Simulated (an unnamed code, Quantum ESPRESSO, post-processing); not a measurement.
# Band line-up of the AlP/GaP(110) superlattice, 5 + 5 layers, a = 5.4 Å, part 2 of 2

Wanted: the band alignment of the AlP/GaP(110) superlattice, 5 + 5 layers, a = 5.4 Å.

Quantum ESPRESSO 7.5; plane-wave DFT, LDA, GBRV ultrasoft pseudopotentials; cross-check by the unnamed code with PAW datasets.

So far. Step 3 (SCF with pw.x of bulk AlP): The run needed 8 iterations to bring the estimated error under 1e-07 Ry. Step 11 (Self-consistent run of the superlattice): The run needed 22 iterations to bring the estimated error under 1e-07 Ry; the largest force on any atom, held or free, is 0.08 eV/Å.

**14. Projected density of states**

Projections on atomic orbitals tell which layers and orbitals hold the states near the zero of energy.

Contents of pdos.in:

```
&projwfc
  prefix = 'ab'
  outdir = './out'
  filpdos = 'pdos'
  Emin = 4.242
  Emax = 11.242
  DeltaE = 0.05
  ngauss = 0
  degauss = 0.006
/
```

Launch:

```console
OMP_NUM_THREADS=1 mpirun -n 4 projwfc.x -in pdos.in > pdos.out
```

Hardware: 4 MPI ranks of Arm Neoverse V1, shared host.

This step gave:

```
spilling of the projection : 0.0029
```

The density of states has structure finer than the step of the table below, so its rows give means over 0.25 eV, whole bins alone (the curve runs from -3.00 to 2.55 eV). Peaks (eV: height): -2.650: 14.9, -2.400: 20.2, -1.800: 15.7, 1.500: 9.35, 2.150: 17.5, 2.500: 15.8.

Gaussian width 0.006 Ry; cut where the computed bands begin to run out. Density of states against energy, zero at the Fermi level; means over each step:

```
energy (eV)  density of states (states/eV a cell)
      -2.75                                  13.7
      -2.50                                  15.0
      -2.25                                  14.1
      -2.00                                  10.6
      -1.75                                  13.3
      -1.50                                  8.57
      -1.25                                  4.68
      -1.00                                  3.63
      -0.75                                  1.32
      -0.50                                 0.165
      -0.25                                1.5e-4
       0.00                                     0
       0.25                                5.5e-5
       0.50                                 0.159
       0.75                                  1.25
       1.00                                  2.36
       1.25                                  3.66
       1.50                                  7.10
       1.75                                  7.27
       2.00                                  12.7
       2.25                                  14.1
```

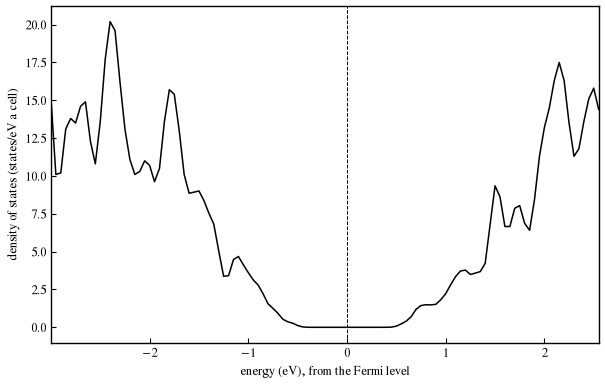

Density of states against energy.

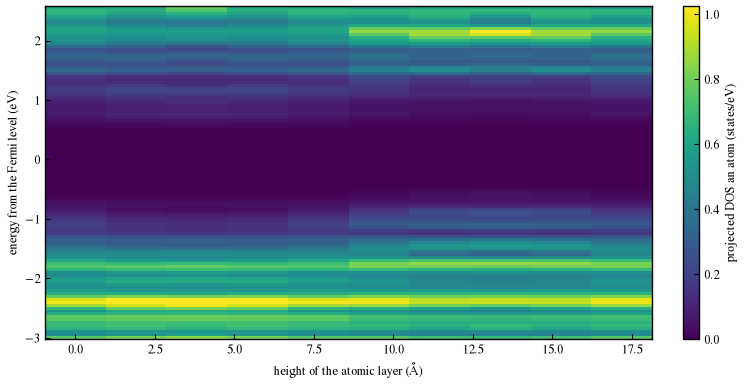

Projected DOS an atom over height of the atomic layer and energy from the Fermi level. Columns are the atomic layers from the bottom up.

Löwdin valence electrons by atom:

```
atom  Löwdin valence electrons (e)
 Al1                           2.6
  P2                           5.3
 Al3                           2.6
  P4                           5.3
 Al5                           2.6
  P6                           5.3
 Al7                           2.6
  P8                           5.3
 Al9                           2.6
 P10                           5.3
Ga11                          18.9
 P12                           5.1
Ga13                          18.9
 P14                           5.0
Ga15                          18.9
 P16                           5.0
Ga17                          18.9
 P18                           5.0
Ga19                          18.9
 P20                           5.1
```

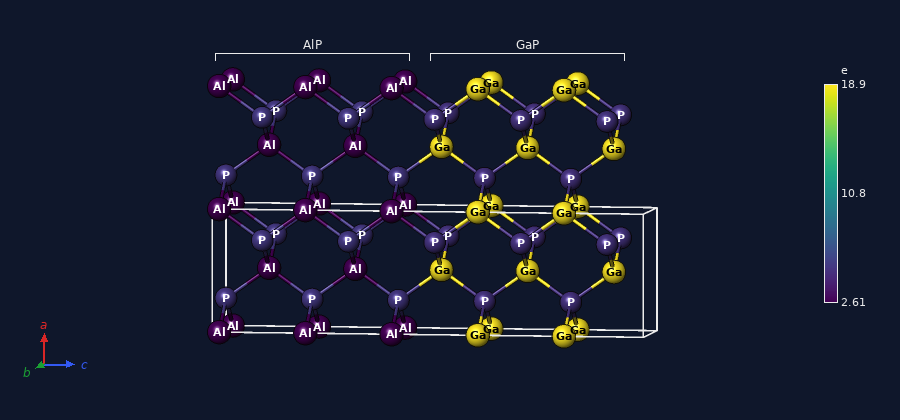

Atoms coloured by Löwdin valence electrons. 2×1×1 cells are drawn. Some periodic images of atoms are drawn too.

The atomic orbitals miss 0.3 % of the occupied states; for empty states the projections can miss much more.

**15. The line-up**

Each edge is taken over its own crystal's mean potential and then placed on the mean potential of those layers in the superlattice:

```
crystal  valence top − mean (eV)  conduction bottom − mean (eV)  mean in the superlattice (eV)
    AlP                    4.134                          5.513                          2.104
    GaP                    4.780                          6.171                          1.985
```

Valence offset = (4.780 + 1.985) − (4.134 + 2.104) = 0.527 eV; conduction offset = 0.539 eV.

**16. The same in the unnamed code of bulk AlP**

A second code with its own PAW datasets, on the same atoms.

Level of this step: plane-wave DFT, LDA, unnamed-code PAW (unnamed code).

Contents of input.yaml:

```yaml
crystal:
  lattice:
    - [5.4, 0.0, 0.0]
    - [0.0, 3.8183766184, 0.0]
    - [0.0, 0.0, 3.8183766184]
  atoms:
    - { symbol: Al, position: [0.0, 0.0, 0.0] }
    - { symbol: P, position: [0.25, 0.5, 0.0] }
    - { symbol: Al, position: [0.5, 0.5, 0.5] }
    - { symbol: P, position: [0.75, 0.0, 0.5] }
kpoints:
  mp_grid: { grid: [6, 8, 8] }
hamiltonian:
  xc: lda
scf:
  occupations: { method: fermi_dirac, width: 0.02 }
  convergence: { dr2_threshold: 1.0e-08 }
output:
  eigenvalues: true
checkpoint:
  write: az.a.run
  compress: false
  write_wavefunctions: false
```

Launch:

```console
dft run input.yaml --threads 4 --pin off --max-ram 8192MiB --backend cpu --events-out ev --progress --plain --runs-dir out
```

Elapsed: 1.6 s, on 4 threads; peak memory 0.37 GiB.

Read from the output:

```
free energy         : -2480.0762 eV
Fermi energy        : 5.883 eV
gap by band count   : 1.383 eV
symmetry operations : 16
```

**17. Cross-check with the unnamed code of bulk GaP**

input.yaml, the sections that differ from step 16:

```yaml
crystal:
  lattice:
    - [5.4, 0.0, 0.0]
    - [0.0, 3.8183766184, 0.0]
    - [0.0, 0.0, 3.8183766184]
  atoms:
    - { symbol: Ga, position: [0.0, 0.0, 0.0] }
    - { symbol: P, position: [0.25, 0.5, 0.0] }
    - { symbol: Ga, position: [0.5, 0.5, 0.5] }
    - { symbol: P, position: [0.75, 0.0, 0.5] }
checkpoint:
  write: az.b.run
  compress: false
  write_wavefunctions: false
# kpoints, hamiltonian, scf, output: as in step 16
```

Wall time 2.6 s (4 threads); peak memory 0.36 GiB; 9.8 s of CPU time.

This step gave:

```
free energy       : -8867.5344 eV
Fermi energy      : 7.897 eV
gap by band count : 1.394 eV
```

**18. Offsets by the unnamed code's align-bands**

Level of this step: band offsets by dft align-bands; plane-wave DFT, LDA, unnamed-code PAW (unnamed code).

Contents of align.yaml:

```yaml
offset:
  left:
    bulk: { run: az.a.run }
    window: [1.909188309204, 5.727564927611]
    period: 3.818376618407
  right:
    bulk: { run: az.b.run }
    window: [11.45512985522, 15.27350647363]
    period: 3.818376618407
  interface: { run: relax.run, axis: 3 }
```

Launch:

```console
dft align-bands align.yaml -- --threads 4 --pin off
```

The job ended after 17 s (4 threads).

This step gave:

* valence offset: 0.5416 eV
* conduction offset: 0.5498 eV
* step of the mean potential: -0.1990 eV
* first crystal's valence top on the superlattice's zero: 5.920 eV
* first crystal's conduction bottom on that zero: 7.303 eV
* second crystal's valence top on the superlattice's zero: 6.462 eV
* second crystal's conduction bottom on that zero: 7.853 eV

The step of the mean potential differs from pw.x's, since each set of potentials has its own local parts; only the offsets compare.

**19. All levels side by side**

All levels:

```
                level  valence offset (eV)  conduction offset (eV)  CPU time (s)
QE LDA GBRV ultrasoft               0.5272                  0.5391             –
      unnamed LDA PAW               0.5416                  0.5498         119.2
```

The times are CPU seconds on a shared host, for the superlattice and both crystals; the unnamed code's time holds its run of the superlattice.

**20. SCF with pw.x of bulk GaP, with conv_thr = 0.0001**

A sensitivity test on the input.

Level of this step: plane-wave DFT, LDA, GBRV ultrasoft pseudopotentials (Quantum ESPRESSO 7.5).

Contents of b.w0.in:

```
&control
  prefix = 'b.w0'
  outdir = './out'
  pseudo_dir = './pseudo'
  calculation = 'scf'
  tprnfor = .true.
/
&system
  ibrav = 0
  nat = 4
  ntyp = 2
  ecutwfc = 40
  ecutrho = 200
  occupations = 'smearing'
  smearing = 'fd'
  degauss = 0.002
/
&electrons
  conv_thr = 0.0001
  mixing_beta = 0.5
  electron_maxstep = 120
/
ATOMIC_SPECIES
  Ga  69.7230  ga_lda_v1.4.uspp.F.UPF
  P   30.9738  p_lda_v1.5.uspp.F.UPF
CELL_PARAMETERS angstrom
  5.40000000000000 0.00000000000000 0.00000000000000
  0.00000000000000 3.81837661840736 0.00000000000000
  0.00000000000000 0.00000000000000 3.81837661840736
ATOMIC_POSITIONS crystal
  Ga  0.000000000000 0.000000000000 0.000000000000
  P   0.250000000000 0.500000000000 0.000000000000
  Ga  0.500000000000 0.500000000000 0.500000000000
  P   0.750000000000 0.000000000000 0.500000000000
K_POINTS automatic
  6 8 8 0 0 0
```

Launch:

```console
OMP_NUM_THREADS=1 mpirun -n 4 pw.x -nk 4 -in b.w0.in > b.w0.out
```

The changed values were drawn from a wide range, not chosen for quality; the comparison shows what they did here together.

Beside the run it was changed from:

```
        quantity   this run  unchanged run  difference
free energy (eV)  -11717.04      -11717.04      2.7e-5
  SCF iterations          7              9
```

The free energy moves by +0.0068 meV an atom.

**21. SCF with pw.x of bulk GaP, with no degauss**

Another try, with an input changed as a hurried user might.

Contents of b.bad.in:

```
&control
  prefix = 'b.bad'
  outdir = './out'
  pseudo_dir = './pseudo'
  calculation = 'scf'
  tprnfor = .true.
/
&system
  ibrav = 0
  nat = 4
  ntyp = 2
  ecutwfc = 40
  ecutrho = 200
  occupations = 'smearing'
  smearing = 'fd'
/
&electrons
  conv_thr = 1e-07
  mixing_beta = 0.5
  electron_maxstep = 50
/
ATOMIC_SPECIES
  Ga  69.7230  ga_lda_v1.4.uspp.F.UPF
  P   30.9738  p_lda_v1.5.uspp.F.UPF
CELL_PARAMETERS angstrom
  5.40000000000000 0.00000000000000 0.00000000000000
  0.00000000000000 3.81837661840736 0.00000000000000
  0.00000000000000 0.00000000000000 3.81837661840736
ATOMIC_POSITIONS crystal
  Ga  0.000000000000 0.000000000000 0.000000000000
  P   0.250000000000 0.500000000000 0.000000000000
  Ga  0.500000000000 0.500000000000 0.500000000000
  P   0.750000000000 0.000000000000 0.500000000000
K_POINTS automatic
  6 8 8 0 0 0
```

Launch:

```console
OMP_NUM_THREADS=1 mpirun -n 4 pw.x -nk 4 -in b.bad.in > b.bad.out
```

The input was rejected at the start.

The program's message: “Error in routine  set_occupations (1): smearing requires a value for gaussian broadening (degauss)”

The change that led to it: system.degauss left out.

The message: “set_occupations (1): smearing requires a value for gaussian broadening (degauss)”. Smearing needs a width: set degauss, in Ry.

**22. Outcome**

- valence top of GaP less that of AlP: 0.53 eV
- conduction bottom of GaP less that of AlP: 0.54 eV
- gap of bulk AlP along the path: 1.38 eV
- gap of bulk GaP along the path: 1.39 eV
- the valence offset by the unnamed code: 0.54 eV

What this shows: The valence top of GaP lies 0.53 eV above that of AlP, and its conduction bottom 0.54 eV above (LDA, GBRV ultrasoft). At this level the alignment is staggered (type II). The conduction bottom lies at X in AlP and on the line from Γ to X in GaP. In GaP the L valley lies 0.19 eV higher, near enough that the order hangs on level and lattice constant. The atoms are held on ideal sites, so the interface is not relaxed. The thickness of the layers was not varied. Quantum ESPRESSO and the unnamed code give 0.53 and 0.54 eV for the valence offset, which agree. Both crystals are held cubic at a = 5.4 Å, a typed value between or near their lattice constants, which no run here tested; a real film grown on one of them would be clamped in the plane and relax along the normal. Semilocal gaps are too small and can put the valleys in the wrong order, which spoils the conduction offset more than the valence offset. Spin-orbit coupling is left out; depending on the atoms that carry the levels of interest, it can split and shift them by some tens of meV.

Calculation against experiment:

| quantity | measured | LDA, GBRV ultrasoft |
| --- | --- | --- |
| valence-band offset (valence top of GaP over that of AlP) (eV) | 0.55 | 0.53 (-0.02 eV) |

Measured values from arxiv:1007.2635 (2010).

How well it matches: The valence-band offset is off by -0.02 eV: good agreement. The grades are ours: good and fair within 20 and 40 % for the valence-band offset. For valence-band offset the calculation has a static lattice, without zero-point motion or thermal motion.

[Logs are printed without paths, hosts, clocks, repeated set-up lines and the standing remarks that a program may print on its own settings, such as how far it seeks lower states.]

[Hosts, paths, dates, database ids (printed as entryN), source tags and the programs' standing remarks are cut or masked in the printed files.]

[Maps of the electrostatic potential energy from the unnamed code leave out the sawtooth potential of an applied field or a dipole correction, so their vacuum need not be flat; planar profiles and work functions include it.]
